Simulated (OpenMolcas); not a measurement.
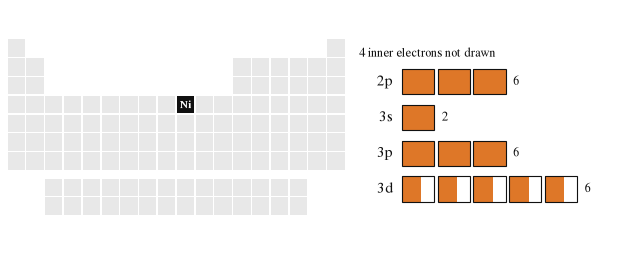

Left, the place of nickel in the periodic table; right, the outer shells of the leading configuration of the lowest level: a box for each of the 2l + 1 orbitals, shaded by the share of the shell that is filled, with the electron count at the right.

**Multiconfigurational calculation for Ni⁴⁺ (part 1 of 2)**

System: Ni⁴⁺, among 6 point charges of −0.65 e at 1.75 Å, octahedron (Oh), whose field is part of the energies.
Method: state-averaged CASSCF, active space 6 electrons in the shell 3d, basis ANO-RCC-VDZP, DKH2 scalar Hamiltonian, spin-orbit coupling by RASSI with atomic mean-field integrals (OpenMolcas).

### The input
```
&GATEWAY
Coord
1

Ni 0.0 0.0 0.0
Basis=ANO-RCC-VDZP
Group=XYZ
NoMove
AngMom=0.0 0.0 0.0
AMFI
XField
3 Angstrom 0
1.750000 0.000000 0.000000 -0.650000
0.000000 1.750000 0.000000 -0.650000
0.000000 0.000000 1.750000 -0.650000
&SEWARD
&RASSCF
FileOrb=start.orb
Symmetry=1
Spin=5
nActEl=6 0 0
Inactive=3 6
Ras2=5 0
CIRoot=5 5 1
SDav=5
CIMx=300
Iter=120 100
PrWF=0.3
OrbListing=Nothing
MaxOrb=0
>>> COPY $Project.JobIph JOB001
&RASSCF
FileOrb=start.orb
Symmetry=1
Spin=3
nActEl=6 0 0
Inactive=3 6
Ras2=5 0
CIRoot=45 45 1
SDav=45
CIMx=300
Iter=120 100
PrWF=0.3
OrbListing=Nothing
MaxOrb=0
>>> COPY $Project.JobIph JOB002
&RASSCF
FileOrb=start.orb
Symmetry=1
Spin=1
nActEl=6 0 0
Inactive=3 6
Ras2=5 0
CIRoot=50 50 1
SDav=50
CIMx=300
Iter=120 100
PrWF=0.3
OrbListing=Nothing
MaxOrb=0
>>> COPY $Project.JobIph JOB003
&RASSI
NrOfJobIphs=3 5 45 50
1 2 3 4 5
1 2 3 4 5 6 7 8 9 10 11 12 13 14 15 16 17 18 19 20 21 22 23 24 25 26 27
28 29 30 31 32 33 34 35 36 37 38 39 40 41 42 43 44 45
1 2 3 4 5 6 7 8 9 10 11 12 13 14 15 16 17 18 19 20 21 22 23 24 25 26 27
28 29 30 31 32 33 34 35 36 37 38 39 40 41 42 43 44 45 46 47 48 49 50
IphNames
JOB001
JOB002
JOB003
EJob
SpinOrbit
DIPRint=1.0
SOCoupling=1000.0
Subsets=2
Property=9
'ANGMOM' 1 'ANGMOM' 2 'ANGMOM' 3 'MLTPL  1' 1 'MLTPL  1' 2 'MLTPL  1' 3
'AMFI' 1 'AMFI' 2 'AMFI' 3
SOProperty=3
'ANGMOM' 1 'ANGMOM' 2 'ANGMOM' 3
```

The file start.orb holds starting orbitals from an earlier step. A driver script formed the levels outside the program, from RASSI's spin-orbit matrix and the active-space energies, averaged over the components of each term or state.

Hardware: 1 CPU thread, shared host.

Command:
```bash
OMP_NUM_THREADS=1 MOLCAS_MEM=1689 MOLCAS_PROJECT=a pymolcas a.inp > a.log  # once for each step of the input, in one work folder
```

### Output (extracts)
```
--- SEWARD ---
Basis set label: NI.ANO-RCC...5S4P2D1F.

      Electronic valence basis set:
      ------------------
      Associated Effective Charge  28.000000 au
      Associated Actual Charge     28.000000 au
      Nuclear Model: Point charge

      Shell  nPrim  nBasis  Cartesian Spherical Contaminant
         s      21       5        X
         p      15       4        X
         d      10       2                 X
         f       6       1                 X
                  Relativistic Douglas-Kroll-Hess integrals:
                    - DKH order of Hamiltonian: 2
                    - DKH order of Properties : 0
                  Atomic mean-field integrals
--- RASSCF ---
Wave function specifications:
      -----------------------------

      Number of closed shell electrons          18
      Number of electrons in active shells       6
      Max number of holes in RAS1 space          0
      Max nr of electrons in RAS3 space          0
      Number of inactive orbitals                9
      Number of active orbitals                  5
      Number of secondary orbitals              20
      Spin quantum number                      2.0
      State symmetry                             1
Orbital specifications:
      -----------------------

      Symmetry species                           1   2
                                                ag  au
      Frozen orbitals                            0   0
      Inactive orbitals                          3   6
      Active orbitals                            5   0
      RAS1 orbitals                              0   0
      RAS2 orbitals                              5   0
      RAS3 orbitals                              0   0
      Secondary orbitals                         7  13
      Deleted orbitals                           0   0
      Number of basis functions                 15  19
      Number of CSFs                             5
      Number of root(s) required                 5
      Iter CI   SX   CI       RASSCF       Energy    max ROT     max BLB   max BLB  Level Ln srch  Step   QN
          iter iter root      energy       change     param      element    value   shift minimum  type update
 Nr of preliminary CI iterations:   1
      Total energies have been shifted. Add                -1000.00 au
        1   1    6    0  -518.82792983    0.00E+00  -2.07E-01*   8  15 1  8.62E-01*  0.00   0.00    SX    NO
        2   1    5    0  -519.67259745   -8.45E-01*  3.73E-02    5  11 2  4.08E-01*  0.00   0.00    SX    NO
        3   1    5    0  -519.70870777   -3.61E-02* -3.23E-02    6  12 2 -9.81E-02*  0.00   0.00    SX    NO
        4   1    4    0  -519.71605391   -7.35E-03*  1.74E-02    5  11 2  7.42E-02*  0.00   0.00    SX    NO
        5   1    4    0  -519.71829717   -2.24E-03*  6.41E-03    6  12 2 -4.12E-02*  0.00   0.63    QN   YES
        6   1    4    0  -519.71953697   -1.24E-03*  2.88E-04    4  11 1  1.14E-03*  0.00   1.04    QN   YES
        7   1    3    0  -519.71953876   -1.79E-06*  3.95E-06    6  12 2  5.47E-05   0.00   1.00    QN   YES
        8   1    3    0  -519.71953876   -1.21E-09   5.51E-07    6  12 2  6.66E-06   0.00   1.15    QN   YES
      Convergence after  8 iterations
        9   1    3    0  -519.71953876   -2.23E-11   5.51E-07    3   9 1 -2.02E-08   0.00   1.15    QN   YES
      Natural orbitals and occupation numbers for root  1
      sym 1:   2.000000   1.000000   1.000000   1.000000   1.000000
      Natural orbitals and occupation numbers for root  2
      sym 1:   2.000000   1.000000   1.000000   1.000000   1.000000
      Natural orbitals and occupation numbers for root  3
      sym 1:   1.000000   1.000000   1.000000   2.000000   1.000000
::    RASSCF root number  1 Total energy:  -1519.72211796
::    RASSCF root number  2 Total energy:  -1519.72211796
::    RASSCF root number  3 Total energy:  -1519.72211796
::    RASSCF root number  4 Total energy:  -1519.71566997
::    RASSCF root number  5 Total energy:  -1519.71566997
--- RASSCF ---
Wave function specifications:
      -----------------------------

      Number of closed shell electrons          18
      Number of electrons in active shells       6
      Max number of holes in RAS1 space          0
      Max nr of electrons in RAS3 space          0
      Number of inactive orbitals                9
      Number of active orbitals                  5
      Number of secondary orbitals              20
      Spin quantum number                      1.0
      State symmetry                             1
Orbital specifications:
      -----------------------

      Symmetry species                           1   2
                                                ag  au
      Frozen orbitals                            0   0
      Inactive orbitals                          3   6
      Active orbitals                            5   0
      RAS1 orbitals                              0   0
      RAS2 orbitals                              5   0
      RAS3 orbitals                              0   0
      Secondary orbitals                         7  13
      Deleted orbitals                           0   0
      Number of basis functions                 15  19
      Number of CSFs                            45
      Number of root(s) required                45
      Iter CI   SX   CI       RASSCF       Energy    max ROT     max BLB   max BLB  Level Ln srch  Step   QN
          iter iter root      energy       change     param      element    value   shift minimum  type update
 Nr of preliminary CI iterations:   1
      Total energies have been shifted. Add                -1000.00 au
        1   1    3    0  -519.51602945    0.00E+00   8.80E-03    6  13 1 -2.39E-02*  0.00   0.00    SX    NO
        2   1    4    0  -519.51666405   -6.35E-04* -3.53E-03    6  12 2 -1.88E-02*  0.00   0.00    SX    NO
        3   1    4    0  -519.51678176   -1.18E-04* -2.31E-03    6  12 2  8.91E-03*  0.00   0.00    SX    NO
        4   1    4    0  -519.51682141   -3.96E-05*  1.35E-03    6  12 2 -5.59E-03*  0.00   0.00    SX    NO
        5   1    4    0  -519.51683552   -1.41E-05* -5.04E-04    6  12 2  3.29E-03*  0.00   0.63    QN   YES
        6   1    2    0  -519.51684325   -7.73E-06* -1.04E-06    6  13 1 -4.27E-06   0.00   1.00    QN   YES
        7   1    2    0  -519.51684325   -2.66E-11  -2.70E-08    6  12 2 -2.46E-07   0.00   1.01    QN   YES
      Convergence after  7 iterations
        8   1    2    0  -519.51684325    1.36E-12  -2.70E-08    6  12 2 -3.60E-08   0.00   1.01    QN   YES
      Natural orbitals and occupation numbers for root  1
      sym 1:   1.505485   1.493046   0.656298   0.986092   1.359078
      Natural orbitals and occupation numbers for root  2
      sym 1:   1.356223   1.505098   0.649153   1.495726   0.993799
      Natural orbitals and occupation numbers for root  3
      sym 1:   0.655977   0.986436   1.493468   1.505129   1.358990
::    RASSCF root number  1 Total energy:  -1519.59102522
::    RASSCF root number  2 Total energy:  -1519.59102522
::    RASSCF root number  3 Total energy:  -1519.59102522
::    RASSCF root number  4 Total energy:  -1519.58926306
::    RASSCF root number  5 Total energy:  -1519.58926306
::    RASSCF root number  6 Total energy:  -1519.58926306
::    RASSCF root number  7 Total energy:  -1519.58538863
::    RASSCF root number  8 Total energy:  -1519.58538863
::    RASSCF root number  9 Total energy:  -1519.58538863
::    RASSCF root number 10 Total energy:  -1519.58511298
::    RASSCF root number 11 Total energy:  -1519.58511298
::    RASSCF root number 12 Total energy:  -1519.57330234
::    RASSCF root number 13 Total energy:  -1519.57330234
::    RASSCF root number 14 Total energy:  -1519.57330234
::    RASSCF root number 15 Total energy:  -1519.56726116
::    RASSCF root number 16 Total energy:  -1519.56726116
::    RASSCF root number 17 Total energy:  -1519.56726116
::    RASSCF root number 18 Total energy:  -1519.56633712
::    RASSCF root number 19 Total energy:  -1519.56633712
::    RASSCF root number 20 Total energy:  -1519.56633712
::    RASSCF root number 21 Total energy:  -1519.56559219
::    RASSCF root number 22 Total energy:  -1519.55548502
::    RASSCF root number 23 Total energy:  -1519.55548502
::    RASSCF root number 24 Total energy:  -1519.55548502
::    RASSCF root number 25 Total energy:  -1519.55212113
::    RASSCF root number 26 Total energy:  -1519.55212113
::    RASSCF root number 27 Total energy:  -1519.55018769
::    RASSCF root number 28 Total energy:  -1519.55018769
::    RASSCF root number 29 Total energy:  -1519.55018769
::    RASSCF root number 30 Total energy:  -1519.54927951
--- RASSCF ---
Wave function specifications:
      -----------------------------

      Number of closed shell electrons          18
      Number of electrons in active shells       6
      Max number of holes in RAS1 space          0
      Max nr of electrons in RAS3 space          0
      Number of inactive orbitals                9
      Number of active orbitals                  5
      Number of secondary orbitals              20
      Spin quantum number                      0.0
      State symmetry                             1
Orbital specifications:
      -----------------------

      Symmetry species                           1   2
                                                ag  au
      Frozen orbitals                            0   0
      Inactive orbitals                          3   6
      Active orbitals                            5   0
      RAS1 orbitals                              0   0
      RAS2 orbitals                              5   0
      RAS3 orbitals                              0   0
      Secondary orbitals                         7  13
      Deleted orbitals                           0   0
      Number of basis functions                 15  19
      Number of CSFs                            50
      Number of root(s) required                50
      Iter CI   SX   CI       RASSCF       Energy    max ROT     max BLB   max BLB  Level Ln srch  Step   QN
          iter iter root      energy       change     param      element    value   shift minimum  type update
 Nr of preliminary CI iterations:   1
      Total energies have been shifted. Add                -1000.00 au
        1   1    3    0  -519.41590260    0.00E+00  -3.66E-03    5  12 1 -9.67E-03*  0.00   0.00    SX    NO
        2   1    4    0  -519.41606127   -1.59E-04* -1.48E-03    6  10 2 -9.08E-03*  0.00   0.00    SX    NO
        3   1    4    0  -519.41609071   -2.94E-05* -9.75E-04    6  10 2  4.30E-03*  0.00   0.00    SX    NO
        4   1    4    0  -519.41610071   -1.00E-05* -5.70E-04    6  10 2 -2.71E-03*  0.00   0.00    SX    NO
        5   1    4    0  -519.41610427   -3.56E-06*  2.14E-04    6  10 2  1.60E-03*  0.00   0.63    QN   YES
        6   1    2    0  -519.41610624   -1.97E-06*  2.98E-07    5  12 1 -1.09E-06   0.00   1.00    QN   YES
        7   1    2    0  -519.41610624   -3.18E-12   1.63E-08    6  10 2 -1.55E-07   0.00   1.03    QN   YES
      Convergence after  7 iterations
        8   1    2    0  -519.41610624   -1.14E-12   1.63E-08    6  10 2 -1.47E-08   0.00   1.03    QN   YES
      Natural orbitals and occupation numbers for root  1
      sym 1:   0.380422   1.746385   1.746385   0.380422   1.746385
      Natural orbitals and occupation numbers for root  2
      sym 1:   0.487753   1.831535   0.887215   1.654001   1.139496
      Natural orbitals and occupation numbers for root  3
      sym 1:   0.877427   1.845300   1.625728   0.497054   1.154491
::    RASSCF root number  1 Total energy:  -1519.52847124
::    RASSCF root number  2 Total energy:  -1519.52608644
::    RASSCF root number  3 Total energy:  -1519.52608644
::    RASSCF root number  4 Total energy:  -1519.52608644
::    RASSCF root number  5 Total energy:  -1519.52375159
::    RASSCF root number  6 Total energy:  -1519.52375159
::    RASSCF root number  7 Total energy:  -1519.52375159
::    RASSCF root number  8 Total energy:  -1519.51914858
::    RASSCF root number  9 Total energy:  -1519.51849216
::    RASSCF root number 10 Total energy:  -1519.51849216
::    RASSCF root number 11 Total energy:  -1519.51825318
::    RASSCF root number 12 Total energy:  -1519.51825318
::    RASSCF root number 13 Total energy:  -1519.51825318
::    RASSCF root number 14 Total energy:  -1519.51342666
::    RASSCF root number 15 Total energy:  -1519.51169643
::    RASSCF root number 16 Total energy:  -1519.51169643
::    RASSCF root number 17 Total energy:  -1519.51169643
::    RASSCF root number 18 Total energy:  -1519.51035505
::    RASSCF root number 19 Total energy:  -1519.51035505
::    RASSCF root number 20 Total energy:  -1519.50583341
::    RASSCF root number 21 Total energy:  -1519.50583341
::    RASSCF root number 22 Total energy:  -1519.50583341
::    RASSCF root number 23 Total energy:  -1519.47538733
::    RASSCF root number 24 Total energy:  -1519.46127038
::    RASSCF root number 25 Total energy:  -1519.46127038
::    RASSCF root number 26 Total energy:  -1519.46127038
::    RASSCF root number 27 Total energy:  -1519.45528664
::    RASSCF root number 28 Total energy:  -1519.45528664
::    RASSCF root number 29 Total energy:  -1519.41883334
::    RASSCF root number 30 Total energy:  -1519.41781304
```

(Continued in part 2.) Outcome of the run: converged.

Timing: the OpenMolcas run behind this needed 20 s of wall time on one thread (processor not recorded).
